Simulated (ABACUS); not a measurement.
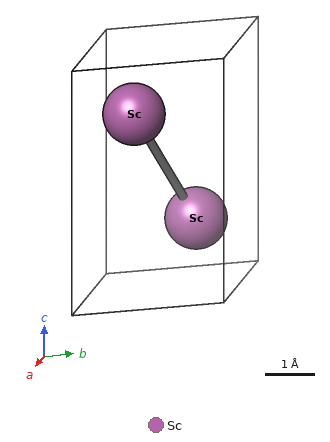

*The structure as given in the input (ball-and-stick view of the cell of the calculation, seen slightly off an axis).*

# Band-structure run of Sc

System: Sc (P6₃/mmc, 2 atoms in the cell).
Method: Kohn-Sham DFT of a periodic cell, r2SCAN, SG15 ONCV 1.2 PBE, no spin polarisation (ABACUS 3.10.1).

The structure derives from an entry of the Crystallography Open Database. It belongs to a series of runs on one base structure; here: bands on the converged density.

**Input file**
```
INPUT_PARAMETERS
suffix              Sc
calculation         nscf
basis_type          pw
pseudo_dir          ./
symmetry            -1
dft_functional      MGGA_X_R2SCAN+MGGA_C_R2SCAN
ecutwfc             91.0
pseudo_rcut         10
nspin               1
nbands              21
ks_solver           dav
smearing_method     fd
smearing_sigma      0.00367493
scf_thr             1e-08
scf_nmax            100
mixing_type         broyden
mixing_beta         0.7
mixing_tau          1
init_chg            file
pw_diag_thr         1e-07
out_band            1
kpar                4
```

**File STRU**
```
ATOMIC_SPECIES
Sc 44.9559 Sc_ONCV_PBE-1.2.upf

LATTICE_CONSTANT
1.8897261246

LATTICE_VECTORS
3.3090000000 0.0000000000 0.0000000000
-1.6545000000 2.8656780611 0.0000000000
0.0000000000 0.0000000000 5.2733000000

ATOMIC_POSITIONS
Direct

Sc
0.0
2
0.6666666667 0.3333333333 0.7500000000 1 1 1
0.3333333333 0.6666666667 0.2500000000 1 1 1
```

**File KPT**
```
K_POINTS
12
Line
0.00000000 0.00000000 0.00000000 10 // G
0.50000000 0.00000000 0.00000000 10 // M
0.33333333 0.33333333 0.00000000 10 // K
0.00000000 0.00000000 0.00000000 10 // G
0.00000000 0.00000000 0.50000000 10 // A
0.50000000 0.00000000 0.50000000 10 // L
0.33333333 0.33333333 0.50000000 10 // H
0.00000000 0.00000000 0.50000000 1 // A
0.50000000 0.00000000 0.50000000 10 // L
0.50000000 0.00000000 0.00000000 1 // M
0.33333333 0.33333333 0.00000000 10 // K
0.33333333 0.33333333 0.50000000 1 // H
```

Hardware: 4 threads of Intel Xeon (Granite Rapids), 16 GiB of memory available, shared host.

Launched with:
```bash
OMP_NUM_THREADS=1 mpirun -np 4 abacus > log
```

**The program's output**
```
ABACUS v3.10.1

               Atomic-orbital Based Ab-initio Computation at UStc

 ------------------------------------------------------------------------------------

 READING GENERAL INFORMATION
                           global_out_dir = OUT.Sc/
                           global_in_card = INPUT
                               pseudo_dir = ./
                              orbital_dir =
                                    DSIZE = 4
                                    GSIZE = 1

 READING UNITCELL INFORMATION
                                    ntype = 1
                  lattice constant (Bohr) = 1.88973
              lattice constant (Angstrom) = 1

 READING ATOM TYPE 1
                               atom label = Sc
                      L=0, number of zeta = 1
                      L=1, number of zeta = 1
                      L=2, number of zeta = 1
             number of atom for this type = 2

                        TOTAL ATOM NUMBER = 2
DIRECT COORDINATES
    atom                   x                   y                   z     mag                  vx                  vy                  vz
taud_Sc1            0.6666666667        0.3333333333        0.7500000000  0.0000        0.0000000000        0.0000000000        0.0000000000
taud_Sc2            0.3333333333        0.6666666667        0.2500000000  0.0000        0.0000000000        0.0000000000        0.0000000000

                          Volume (Bohr^3) = 337.445
                             Volume (A^3) = 50.0042

 Lattice vectors: (Cartesian coordinate: in unit of a_0)
               +3.309                  +0                  +0
              -1.6545            +2.86568                  +0
                   +0                  +0             +5.2733
 Reciprocal vectors: (Cartesian coordinate: in unit of 2 pi/a_0)
            +0.302206           +0.174479                  -0
                   -0           +0.348958                  -0
                   +0                  -0           +0.189635
 The esolver type has been set to : ksdft_pw

                PAO radial cut off (Bohr) = 10

 Read in pseudopotential file is Sc_ONCV_PBE-1.2.upf
                     pseudopotential type = NC
          exchange-correlation functional = PBE
                 nonlocal core correction = 0
                        valence electrons = 11
                                     lmax = 2
                           number of zeta = 0
                     number of projectors = 6
                           L of projector = 0
                           L of projector = 0
                           L of projector = 1
                           L of projector = 1
                           L of projector = 2
                           L of projector = 2
 XC functional updated to : MGGA_X_R2SCAN+MGGA_C_R2SCAN
          exchange-correlation functional = MGGA_X_R2SCAN+MGGA_C_R2SCAN
     initial pseudo atomic orbital number = 0

 SETUP THE ELECTRONS NUMBER
            electron number of element Sc = 11
      total electron number of element Sc = 22
            AUTOSET number of electrons:  = 22
                           occupied bands = 11
                                   NBANDS = 21
                                   NLOCAL = 18

%%%%%%%%%%%%%%%%%%%%%%%%%%%%%%%%%%%%%%%%%%%%%%%%%%%%%%%%%%%%%%%%%%%%%%%%%%%%%%%%%%%%%%%%%%%%%%%%%%%%%%%%%%
 Warning: the number of valence electrons in pseudopotential > 3 for Sc: [Ar] 3d1 4s2
 Pseudopotentials with additional electrons can yield (more) accurate outcomes, but may be less efficient.
 If you're confident that your chosen pseudopotential is appropriate, you can safely ignore this warning.
%%%%%%%%%%%%%%%%%%%%%%%%%%%%%%%%%%%%%%%%%%%%%%%%%%%%%%%%%%%%%%%%%%%%%%%%%%%%%%%%%%%%%%%%%%%%%%%%%%%%%%%%%%

 SETUP THE PLANE WAVE BASIS
 energy cutoff for charge/potential (unit:Ry) = 364
            fft grid for charge/potential = [ 40, 40, 64 ]
                        fft grid division = [ 1, 1, 1 ]
        big fft grid for charge/potential = [ 40, 40, 64 ]
                                     nbxx = 102400
                                     nrxx = 102400

 SETUP PLANE WAVES FOR CHARGE/POTENTIAL
                    number of plane waves = 39499
                         number of sticks = 967

 PARALLEL PW FOR CHARGE/POTENTIAL
     PROC   COLUMNS(POT)             PW
        1            967          39499
 --------------- sum -------------------
        1            967          39499
                            number of |g| = 1854
                                  max |g| = 32.8908
                                  min |g| = 0

----------- Double Check Mixing Parameters Begin ------------
mixing_type: broyden
mixing_beta: 0.7
mixing_gg0: 1
mixing_gg0_min: 0.1
mixing_ndim: 8
----------- Double Check Mixing Parameters End ------------

 SETUP K-POINTS
                                    nspin = 1
                                   nkstot = 93
K-POINTS DIRECT COORDINATES
 KPOINTS    DIRECT_X    DIRECT_Y    DIRECT_Z  WEIGHT
       1  0.00000000  0.00000000  0.00000000  1.0000
       2  0.05000000  0.00000000  0.00000000  1.0000
       3  0.10000000  0.00000000  0.00000000  1.0000
       4  0.15000000  0.00000000  0.00000000  1.0000
       5  0.20000000  0.00000000  0.00000000  1.0000
       6  0.25000000  0.00000000  0.00000000  1.0000
       7  0.30000000  0.00000000  0.00000000  1.0000
       8  0.35000000  0.00000000  0.00000000  1.0000
       9  0.40000000  0.00000000  0.00000000  1.0000
      10  0.45000000  0.00000000  0.00000000  1.0000
      11  0.50000000  0.00000000  0.00000000  1.0000
      12  0.48333333  0.03333333  0.00000000  1.0000
      13  0.46666667  0.06666667  0.00000000  1.0000
      14  0.45000000  0.10000000  0.00000000  1.0000
      15  0.43333333  0.13333333  0.00000000  1.0000
      16  0.41666666  0.16666666  0.00000000  1.0000
      17  0.40000000  0.20000000  0.00000000  1.0000
      18  0.38333333  0.23333333  0.00000000  1.0000
      19  0.36666666  0.26666666  0.00000000  1.0000
      20  0.35000000  0.30000000  0.00000000  1.0000
      21  0.33333333  0.33333333  0.00000000  1.0000
      22  0.30000000  0.30000000  0.00000000  1.0000
      23  0.26666666  0.26666666  0.00000000  1.0000
      24  0.23333333  0.23333333  0.00000000  1.0000
      25  0.20000000  0.20000000  0.00000000  1.0000
      26  0.16666666  0.16666666  0.00000000  1.0000
      27  0.13333333  0.13333333  0.00000000  1.0000
      28  0.10000000  0.10000000  0.00000000  1.0000
      29  0.06666667  0.06666667  0.00000000  1.0000
      30  0.03333333  0.03333333  0.00000000  1.0000
[... 63 further k points ...]

           k-point number in this process = 24
       minimum distributed K point number = 23

[... K-POINTS CARTESIAN COORDINATES: 24 rows ...]

[... K-POINTS DIRECT COORDINATES: 24 rows ...]

 SETUP PLANE WAVES FOR WAVE FUNCTIONS
     energy cutoff for wavefunc (unit:Ry) = 91
              fft grid for wave functions = [ 40, 40, 64 ]
                    number of plane waves = 6003
                         number of sticks = 283

 PARALLEL PW FOR WAVE FUNCTIONS
     PROC   COLUMNS(POT)             PW
        1            283           6003
 --------------- sum -------------------
        1            283           6003

 SETUP NONLOCAL PSEUDOPOTENTIALS IN PLANE WAVE BASIS
 Sc non-local projectors:
 projector 1 L=0
 projector 2 L=0
 projector 3 L=1
 projector 4 L=1
 projector 5 L=2
 projector 6 L=2
      TOTAL NUMBER OF NONLOCAL PROJECTORS = 36

 Init Non-Local PseudoPotential table :
 Init Non-Local-Pseudopotential done.

                                     npwx = 4989

 -------------------------------------------
 NONSELF-CONSISTENT
 -------------------------------------------
                                 init_chg = file
 try to read charge from file
 Read in the charge density: OUT.Sc//Sc-CHARGE-DENSITY.restart
 try to read kinetic energy density from file
 Read in the kinetic energy density: OUT.Sc//Sc-TAU-DENSITY.restart

 PW ALGORITHM --------------- ION=   1  ELEC=   1--------------------------------

 k(1/93) Iter steps (avg)=14 threshold=1e-07

 k(2/93) Iter steps (avg)=13 threshold=1e-07
 k(3/93) Iter steps (avg)=14 threshold=1e-07
 k(4/93) Iter steps (avg)=14 threshold=1e-07
 k(5/93) Iter steps (avg)=14 threshold=1e-07
 k(6/93) Iter steps (avg)=15 threshold=1e-07
 k(7/93) Iter steps (avg)=16 threshold=1e-07
 k(8/93) Iter steps (avg)=16 threshold=1e-07
 k(9/93) Iter steps (avg)=18 threshold=1e-07
 k(10/93) Iter steps (avg)=18 threshold=1e-07
 k(11/93) Iter steps (avg)=21 threshold=1e-07
 k(12/93) Iter steps (avg)=27 threshold=1e-07
 k(13/93) Iter steps (avg)=17 threshold=1e-07
 k(14/93) Iter steps (avg)=18 threshold=1e-07
 k(15/93) Iter steps (avg)=19 threshold=1e-07
 k(16/93) Iter steps (avg)=15 threshold=1e-07
 k(17/93) Iter steps (avg)=15 threshold=1e-07
 k(18/93) Iter steps (avg)=14 threshold=1e-07
 k(19/93) Iter steps (avg)=14 threshold=1e-07
 k(20/93) Iter steps (avg)=14 threshold=1e-07
 k(21/93) Iter steps (avg)=13 threshold=1e-07
 k(22/93) Iter steps (avg)=14 threshold=1e-07
 k(23/93) Iter steps (avg)=15 threshold=1e-07
 k(24/93) Iter steps (avg)=18 threshold=1e-07
[... levels at 24 k points of this process ...]

 Density error is 0.00000000000
                          Error Threshold = 1.00000000000e-07
----------------------------------------------------------
     Energy           Rydberg                 eV
----------------------------------------------------------
 E_KohnSham     -183.8508790336      -2501.4195371656
 E_KS(sigma->0) -183.8497522517      -2501.4042065110
 E_Harris       -183.8508790336      -2501.4195371656
 E_band         -26.6923513534       -363.1680714246
 E_one_elec     -72.8328279792       -990.9414619713
 E_Hartree      39.2173629832        533.5795971057
 E_xc           -23.7575973995       -323.2386954227
 E_Ewald        -126.4755630742      -1720.7883155682
 E_entropy(-TS) -0.0022535638        -0.0306613092
 E_descf        0.0000000000         0.0000000000
 E_exx          0.0000000000         0.0000000000
 E_Fermi        0.6877818515         9.3577521613
----------------------------------------------------------

 charge density convergence is achieved
 final etot is -2501.4195372 eV
 EFERMI = 9.3577521613 eV

 STATE ENERGY(eV) AND OCCUPATIONS    NSPIN == 1
 1/24 kpoint (Cartesian) = 0.0000 0.0000 0.0000 (4963 pws)
       1       -42.6174      0.0215054
       2       -42.5564      0.0215054
       3       -20.2664      0.0215054
       4       -19.9227      0.0215054
       5       -19.9227      0.0215054
       6       -19.8660      0.0215054
       7       -19.8660      0.0215054
       8       -19.8631      0.0215054
       9        3.76999      0.0215054
      10        7.60088      0.0215054
      11        9.52814    0.000689287
      12        11.2232    1.34641e-18
      13        11.2232    1.34641e-18
      14        11.3601    8.71721e-20
      15        11.6735    1.65422e-22
      16        11.6735    1.65422e-22
      17        12.0644    6.64933e-26
      18        12.0644    6.64933e-26
      19        13.3522    4.33447e-37
      20        13.3522    4.33447e-37
      21        16.6395    1.21248e-65

 2/24 kpoint (Cartesian) = 0.015110 0.0087239 0.0000 (4989 pws)
       1       -42.6163      0.0215054
       2       -42.5559      0.0215054
       3       -20.2632      0.0215054
       4       -19.9293      0.0215054
       5       -19.9249      0.0215054
       6       -19.8728      0.0215054
       7       -19.8669      0.0215054
       8       -19.8644      0.0215054
       9        3.82753      0.0215054
      10        7.65052      0.0215054
      11        9.49491     0.00130052
      12        11.0797    2.37694e-17
      13        11.2649    5.84842e-19
      14        11.4686    9.95782e-21
      15        11.6338    3.65897e-22
      16        11.7113    7.75715e-23
      17        12.0091    2.01188e-25
      18        12.0268    1.41161e-25
      19        13.3727    2.87597e-37
      20        13.4546    5.59639e-38
      21        16.6318    1.41464e-65

 3/24 kpoint (Cartesian) = 0.030221 0.017448 0.0000 (4973 pws)
       1       -42.6130      0.0215054
       2       -42.5546      0.0215054
       3       -20.2538      0.0215054
       4       -19.9484      0.0215054
       5       -19.9312      0.0215054
       6       -19.8927      0.0215054
       7       -19.8696      0.0215054
       8       -19.8683      0.0215054
       9        3.99831      0.0215054
      10        7.79447      0.0215054
      11        9.40405     0.00610189
      12        10.8388    2.93899e-15
      13        11.3886    4.92712e-20
      14        11.5006    5.24663e-21
      15        11.6384    3.33506e-22
      16        11.8230    8.31098e-24
      17        11.8703    3.22437e-24
      18        11.9248    1.08515e-24
      19        13.4252    1.00716e-37
      20        13.7282    2.35284e-40
      21        16.6083    2.26501e-65

 4/24 kpoint (Cartesian) = 0.045331 0.026172 0.0000 (4947 pws)
       1       -42.6077      0.0215054
       2       -42.5525      0.0215054
       3       -20.2387      0.0215054
       4       -19.9783      0.0215054
       5       -19.9408      0.0215054
       6       -19.9232      0.0215054
       7       -19.8748      0.0215054
       8       -19.8739      0.0215054
       9        4.27678      0.0215054
      10        8.01651      0.0215054
      11        9.27662      0.0179601
      12        10.5513    9.24155e-13
      13        11.3381    1.35220e-19
      14        11.5901    8.77088e-22
      15        11.6884    1.22766e-22
      16        11.7820    1.88528e-23
      17        11.8084    1.11296e-23
      18        12.0026    2.28856e-25
      19        13.4914    2.68010e-38
      20        14.1190    9.47461e-44
      21        16.5687    5.00075e-65

 5/24 kpoint (Cartesian) = 0.060441 0.034896 0.0000 (4961 pws)
       1       -42.6009      0.0215054
       2       -42.5501      0.0215054
       3       -20.2187      0.0215054
       4       -20.0163      0.0215054
       5       -19.9609      0.0215054
       6       -19.9526      0.0215054
       7       -19.8840      0.0215054
       8       -19.8797      0.0215054
       9        4.65356      0.0215054
      10        8.28486      0.0215054
      11        9.13566      0.0212551
      12        10.2394    4.73173e-10
      13        11.1612    4.65500e-18
      14        11.4872    6.86283e-21
      15        11.6216    4.67105e-22
      16        11.8615    3.84870e-24
      17        12.0150    1.78654e-25
      18        12.2399    1.98865e-27
      19        13.5564    7.30353e-39
      20        14.5894    7.78608e-48
      21        16.5147    1.47183e-64

 6/24 kpoint (Cartesian) = 0.075552 0.043620 0.0000 (4954 pws)
       1       -42.5931      0.0215054
       2       -42.5477      0.0215054
       3       -20.1949      0.0215054
       4       -20.0587      0.0215054
       5       -20.0019      0.0215054
       6       -19.9653      0.0215054
       7       -19.8959      0.0215054
       8       -19.8863      0.0215054
       9        5.11504      0.0215054
      10        8.54588      0.0215054
      11        8.99966      0.0214887
      12        9.92630    2.47839e-07
      13        11.0259    6.96381e-17
      14        11.2829    4.07993e-19
      15        11.4613    1.15191e-20
      16        12.1907    5.32305e-27
      17        12.2615    1.29111e-27
      18        12.5196    7.39143e-30
      19        13.6121    2.39925e-39
      20        15.1129    2.20846e-52
      21        16.4494    5.43484e-64

[... levels at 18 further k points ...]

 --------------------------------------------
 !FINAL_ETOT_IS -2501.419537165591 eV
 --------------------------------------------

 Output bands in file: OUT.Sc/BANDS_1.dat
```

**Standard output**
```
ABACUS v3.10.1

               Atomic-orbital Based Ab-initio Computation at UStc

 dft_functional readin is: MGGA_X_R2SCAN+MGGA_C_R2SCAN
 dft_functional in pseudopot file is: PBE
 Please make sure this is what you need

%%%%%%%%%%%%%%%%%%%%%%%%%%%%%%%%%%%%%%%%%%%%%%%%%%%%%%%%%%%%%%%%%%%%%%%%%%%%%%%%%%%%%%%%%%%%%%%%%%%%%%%%%
 Warning: the number of valence electrons in pseudopotential > 3 for Sc: [Ar] 3d1 4s2
 Pseudopotentials with additional electrons can yield (more) accurate outcomes, but may be less efficient.
 If you're confident that your chosen pseudopotential is appropriate, you can safely ignore this warning.
%%%%%%%%%%%%%%%%%%%%%%%%%%%%%%%%%%%%%%%%%%%%%%%%%%%%%%%%%%%%%%%%%%%%%%%%%%%%%%%%%%%%%%%%%%%%%%%%%%%%%%%%%

 UNIFORM GRID DIM        : 40 * 40 * 64
 UNIFORM GRID DIM(BIG)   : 40 * 40 * 64
func,idMGGA_X_R2SCAN 497
func,idMGGA_C_R2SCAN 498
 ---------------------------------------------------------
 ---------------------------------------------------------
 SPIN    KPOINTS         PROCESSORS  THREADS
 1       93              4           4
 ---------------------------------------------------------
 Use plane wave basis
 ---------------------------------------------------------
 ELEMENT NATOM       XC
 Sc      2
 ---------------------------------------------------------
 Initial plane wave basis and FFT box
 ---------------------------------------------------------
 -------------------------------------------
 NONSELF-CONSISTENT :
 -------------------------------------------
 START CHARGE      : file
 ITER       ETOT/eV          EDIFF/eV         DRHO         DKIN     TIME/s
 DA1     -2.50141954e+03   0.00000000e+00   0.0000e+00   0.0000e+00  64.45
```

**Key numbers**

```tsv
quantity	value
outcome	converged
space group (tolerance 0.01 Å)	P6₃/mmc (194)
electrons treated	22
Fermi energy of the self-consistent step	9.330 eV
wall time	65 s (CPU time 4.3 min)
peak memory	0.52 GiB
```
